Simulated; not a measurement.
**BSiN (singlet): one geometry, many settings**

Aim: run BSiN (singlet) at one geometry under a spread of methods and options, and see what each costs and gives.

Method: the settings change from run to run; program: unnamed code, Gaussian basis.

13 further runs of the same task are left out: 1 for a known fault of the program, 4 that didn't finish, 8 set aside as unsound or not needed.

## 1. The system

The geometry is a PBE0/def2-TZVP stationary point (not a proven minimum).

3 atoms, charge 0, spin multiplicity 1.

Atoms are counted from 1 here; the program's logs count them from 0.

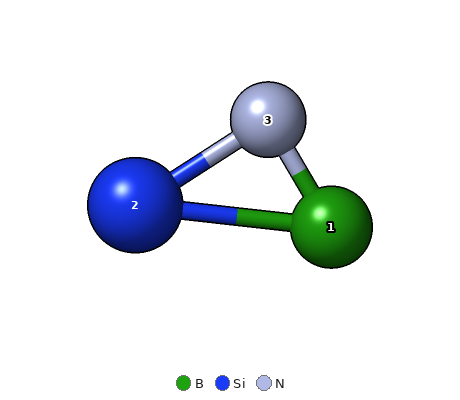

The structure; boron green, silicon blue, nitrogen light blue; atoms are numbered from 1 in the order of the file.

## 2. CASSCF(6,3)/cc-pVDZ

in.yaml

```yaml
crystal:
  periodic: [false, false, false]
  atoms:
    - {symbol: B, position_ang: [0.000000, 0.623020, 1.187620]}
    - {symbol: Si, position_ang: [0.000000, 0.060547, -0.812768]}
    - {symbol: N, position_ang: [0.000000, -0.602279, 0.713061]}
basis:
  gaussian: {orbitals: cc-pVDZ}
correlation: {active_space: {window: {electrons: 6, orbitals: 3}}}
scf: {lower_state_search: off}
output: {forces: true}
```

On the command line:

```console
> dft run in.yaml --threads 1 --pin off --events-out ev --progress --plain --max-ram 2393MiB
```

Standard output:

```text
Functional definition: HF
  name "HF"
  cite "Fock, Z. Phys. 61, 126 (1930) doi:10.1007/BF01340294"
  parent pbe
  exchange = exact_x
  correlation = 0
these checks for a lower state are left out or cut short: stability, starts, cluster_reference, orbital_swaps, neighbouring_geometries, increment
454 factors; integrals over basis functions are off by at most 8.1e-4 eV
mean field evaluation 1: about -10009.2541 eV, gradient 4.0e1 eV
mean field evaluation 2: about -10009.2590 eV, gradient 4.0e1 eV
mean field evaluation 4: about -10013.2059 eV, gradient 3.0e0 eV
mean field evaluation 8: about -10013.2538 eV, gradient 1.7e-1 eV
mean field -10013.25453851 eV, -367.9803170625 hartree, gradient 3.2e-6 eV, S^2 0.000000; 0 other end points of the search recorded, 0 dependent functions left out
reference -10013.25453851 eV, -367.9803170625 hartree; 13, 13 occupied and 33, 33 virtual orbitals, 454 factors
state -10013.25453851 eV, -367.9803170625 hartree
the calculation of the forces begins
Total energy: -10013.25453851 eV, -367.9803170625 hartree
Atom 0 at     0.000000     0.623020     1.187620 Å, force     0.000000    -0.006823     0.768079 eV/Å
Atom 1 at     0.000000     0.060547    -0.812768 Å, force     0.000000    -0.448919    -0.391340 eV/Å
Atom 2 at     0.000000    -0.602279     0.713061 Å, force    -0.000000     0.455742    -0.376739 eV/Å
Dipole moment:    -0.000000    -0.155957    -0.627189 e Å
Checks for a lower state left out: stability, starts, cluster_reference, orbital_swaps, neighbouring_geometries, increment
```

Wall time 0.33 s (1 thread of Arm Neoverse V2, shared host).

From the report: 1 determinant; active occupations 2.00, 2.00, 2.00. With so small a space the active step adds no correlation: the energy is the mean field's.

## 3. BCCD(T) on RHF/cc-pVDZ

in.yaml, as its differences from that of step 2:

```diff
@@ -8,4 +8,3 @@
   gaussian: {orbitals: cc-pVDZ}
-correlation: {active_space: {window: {electrons: 6, orbitals: 3}}}
-scf: {lower_state_search: off}
-output: {forces: true}
+magnetization: {spin_polarized: false}
+correlation: {method: bccd_t, electrons: valence, diis_vectors: 4}
```

Same command.

Standard output (excerpt; [...] marks lines left out):

```text
Functional definition: HF
  name "HF"
  cite "Fock, Z. Phys. 61, 126 (1930) doi:10.1007/BF01340294"
  parent pbe
[...]
454 factors; integrals over basis functions are off by at most 8.1e-4 eV
[...]
mean field -10013.25453851 eV, -367.9803170625 hartree, gradient 3.2e-6 eV, S^2 0.000000; 1 other end points of the search recorded, 0 dependent functions left out; unrestricted orbitals would lower it
7 core orbitals not correlated: weight in the atoms' cores, before any rotation towards them, 1.000 or more for the frozen orbitals, at most 0.000 for the correlated occupied ones
reference -10013.25453851 eV, -367.9803170625 hartree; 6, 6 occupied and 33, 33 virtual orbitals, 454 factors
second order -8.25566295 eV of doubles, -0.00000000 eV of singles
cycle   1  -8.37086930 eV  change   -1.2e-1 eV  update   1.1e-1
[...]
cycle  14  -8.79937144 eV  change    1.1e-5 eV  update   9.5e-6
perturbative correction -0.49282986 eV, -0.0181111631 hartree
Total energy: -10022.54673980 eV, -368.3217991615 hartree
```

It took 0.78 s on 1 thread of Arm Neoverse V2, shared host.

From the report: correlation -9.2922 eV; largest double amplitude 0.07.

## 4. BCCD(T) on UHF/cc-pVDZ

in.yaml, as its differences from that of step 3:

```diff
@@ -8,3 +8,5 @@
   gaussian: {orbitals: cc-pVDZ}
-magnetization: {spin_polarized: false}
-correlation: {method: bccd_t, electrons: valence, diis_vectors: 4}
+magnetization: {spin_polarized: true, initial_magnetization: 0}
+correlation: {method: bccd_t, electrons: outside_noble_gas}
+scf: {omitted_lower_state_checks: [cluster_reference]}
+output: {forces: true}
```

The command is unchanged.

Standard output (excerpt; [...] marks lines left out):

```text
Functional definition: HF
  name "HF"
  cite "Fock, Z. Phys. 61, 126 (1930) doi:10.1007/BF01340294"
  parent pbe
[...]
454 factors; integrals over basis functions are off by at most 8.1e-4 eV
[...]
mean field -10013.32644402 eV, -367.9829595414 hartree, gradient 8.1e-6 eV, S^2 0.388257; 9 other end points of the search recorded, 0 dependent functions left out
7 core orbitals not correlated: weight in the atoms' cores, before any rotation towards them, 1.000 or more for the frozen orbitals, at most 0.000 for the correlated occupied ones
reference -10013.32644402 eV, -367.9829595414 hartree; 6, 6 occupied and 33, 33 virtual orbitals, 454 factors
second order -7.97840377 eV of doubles, -0.00000000 eV of singles
cycle   1  -8.12879964 eV  change   -1.5e-1 eV  update   1.1e-1
[...]
cycle  23  -8.72712560 eV  change   -3.4e-7 eV  update   3.5e-7
perturbative correction -0.49284969 eV, -0.0181118919 hartree
[...]
Total energy: -10022.54641930 eV, -368.3217873835 hartree
Atom 0 at     0.000000     0.623020     1.187620 Å, force    -0.000000     1.476229     0.956282 eV/Å
Atom 1 at     0.000000     0.060547    -0.812768 Å, force    -0.000000     0.311354    -1.427593 eV/Å
Atom 2 at     0.000000    -0.602279     0.713061 Å, force     0.000000    -1.787583     0.471311 eV/Å
Dipole moment:     0.000000    -0.168512    -0.531767 e Å
Checks for a lower state left out: cluster_reference
```

Wall time 6 s (1 thread of Arm Neoverse V2, shared host).

From the report: ⟨S²⟩ of the determinant 0.388 (pure singlet: 0.00); correlation -9.2200 eV; largest double amplitude 0.07.

## 5. CCSD on UHF/cc-pVDZ

in.yaml, as its differences from that of step 4:

```diff
@@ -9,4 +9,2 @@
 magnetization: {spin_polarized: true, initial_magnetization: 0}
-correlation: {method: bccd_t, electrons: outside_noble_gas}
-scf: {omitted_lower_state_checks: [cluster_reference]}
-output: {forces: true}
+correlation: {method: ccsd, electrons: outside_noble_gas}
```

The command is unchanged.

Standard output (excerpt; [...] marks lines left out):

```text
Functional definition: HF
  name "HF"
  cite "Fock, Z. Phys. 61, 126 (1930) doi:10.1007/BF01340294"
  parent pbe
[...]
454 factors; integrals over basis functions are off by at most 8.1e-4 eV
[...]
mean field -10013.32644402 eV, -367.9829595414 hartree, gradient 8.1e-6 eV, S^2 0.388257; 11 other end points of the search recorded, 0 dependent functions left out
determinant -10013.32644402 eV, -367.9829595414 hartree, with singles and doubles -10022.01276621 eV, -368.3021759940 hartree
determinant -10011.60409659 eV, -367.9196644408 hartree, with singles and doubles -10020.31035446 eV, -368.2396135163 hartree
determinant -10011.51252344 eV, -367.9162991895 hartree, with singles and doubles -10019.71059893 eV, -368.2175729069 hartree
determinant -10013.25453851 eV, -367.9803170625 hartree, with singles and doubles -10022.08727151 eV, -368.3049140134 hartree
7 core orbitals not correlated: weight in the atoms' cores, before any rotation towards them, 1.000 or more for the frozen orbitals, at most 0.000 for the correlated occupied ones
reference -10013.32644402 eV, -367.9829595414 hartree; 6, 6 occupied and 33, 33 virtual orbitals, 454 factors
second order -7.97840377 eV of doubles, -0.00000000 eV of singles
cycle   1  -8.69015294 eV  change   -3.8e-3 eV  update   1.2e-2
[...]
cycle  13  -8.73813544 eV  change    4.9e-6 eV  update   5.9e-6
WARN: the results are in doubt because among natural orbitals full CI differs from the method by -0.104 eV
Total energy: -10022.06457946 eV, -368.3040800958 hartree
In doubt: among natural orbitals full CI differs from the method by -0.104 eV
```

Wall time 4.8 s (1 thread of Arm Neoverse V2, shared host).

From the report: ⟨S²⟩ of the determinant 0.388 (pure singlet: 0.00); correlation -8.7381 eV; T1 0.073; largest double amplitude 0.07. The program marks this result as in doubt; its last lines say why.

## 6. CCSD/6-31G*

in.yaml, as its differences from that of step 5:

```diff
@@ -7,4 +7,6 @@
 basis:
-  gaussian: {orbitals: cc-pVDZ}
+  gaussian: {orbitals: "6-31G*"}
 magnetization: {spin_polarized: true, initial_magnetization: 0}
-correlation: {method: ccsd, electrons: outside_noble_gas}
+hamiltonian: {xc: {name: B3LYP}}
+correlation: {method: ccsd, electrons: valence, diis_vectors: 12}
+accuracy: high
```

The command is unchanged.

Standard output (excerpt; [...] marks lines left out):

```text
Functional definition: B3LYP
  name "B3LYP"
  cite "Stephens, Devlin, Chabalowski & Frisch, J. Phys. Chem. 98, 11623 (1994) doi:10.1021/j100096a001"
  cite "Becke, Phys. Rev. A 38, 3098 (1988) doi:10.1103/PhysRevA.38.3098"
  cite "Lee, Yang & Parr, Phys. Rev. B 37, 785 (1988) doi:10.1103/PhysRevB.37.785"
  cite "Vosko, Wilk & Nusair, Can. J. Phys. 58, 1200 (1980) doi:10.1139/p80-159"
[...]
999 factors; integrals over basis functions are off by at most 3.7e-9 eV
[...]
mean field -10041.06555783 eV, -369.0023531714 hartree, gradient 3.7e-8 eV, S^2 0.000000; 4 other end points of the search recorded, 0 dependent functions left out
7 core orbitals not correlated: weight in the atoms' cores, before any rotation towards them, 1.000 or more for the frozen orbitals, at most 0.000 for the correlated occupied ones
reference -10012.13555864 eV, -367.9391953108 hartree; 6, 6 occupied and 36, 36 virtual orbitals, 999 factors
second order -8.89636483 eV of doubles, -0.30943700 eV of singles
cycle   1  -8.70499598 eV  change    4.9e-1 eV  update   1.2e-1
[...]
cycle  25  -9.20504804 eV  change  -2.2e-10 eV  update  9.7e-10
WARN: the results are in doubt because among natural orbitals full CI differs from the method by -0.109 eV
Total energy: -10021.34060668 eV, -368.2774745869 hartree
In doubt: among natural orbitals full CI differs from the method by -0.109 eV
```

Run time: 9 s. Hardware: 1 thread of Arm Neoverse V2, shared host.

From the report: ⟨S²⟩ of the determinant 0.000 (pure singlet: 0.00); correlation -9.2050 eV; T1 0.014; largest double amplitude 0.08. The orbitals are Kohn-Sham ones, so correlation energy and T1 don't compare with those on Hartree-Fock orbitals. The program marks this result as in doubt; its last lines say why.

## 7. The runs in one table

 † marks a result that the program doubts.

```csv
level,correlated,functions,energy (eV),time
"CASSCF(6,3)/cc-pVDZ",,46,-10013.2545,0.33 s
BCCD(T) on RHF/cc-pVDZ,valence,46,-10022.5467,0.78 s
BCCD(T) on UHF/cc-pVDZ,outside noble gas,46,-10022.5464,6 s
CCSD on UHF/cc-pVDZ †,outside noble gas,46,-10022.0646,4.8 s
CCSD/6-31G* (on B3LYP orbitals) †,valence,49,-10021.3406,9 s
```

## 8. Summary of results

```
quantity                                   value
    runs                                       5
quickest             CASSCF(6,3)/cc-pVDZ, 0.33 s
 slowest  CCSD/6-31G* (on B3LYP orbitals) †, 9 s
```

Total energies in different bases, with other cores or another treatment of relativity can't be set against each other. CCSD/6-31G* (on B3LYP orbitals) † took 27 times as long as CASSCF(6,3)/cc-pVDZ; the jobs differ in more than the method.
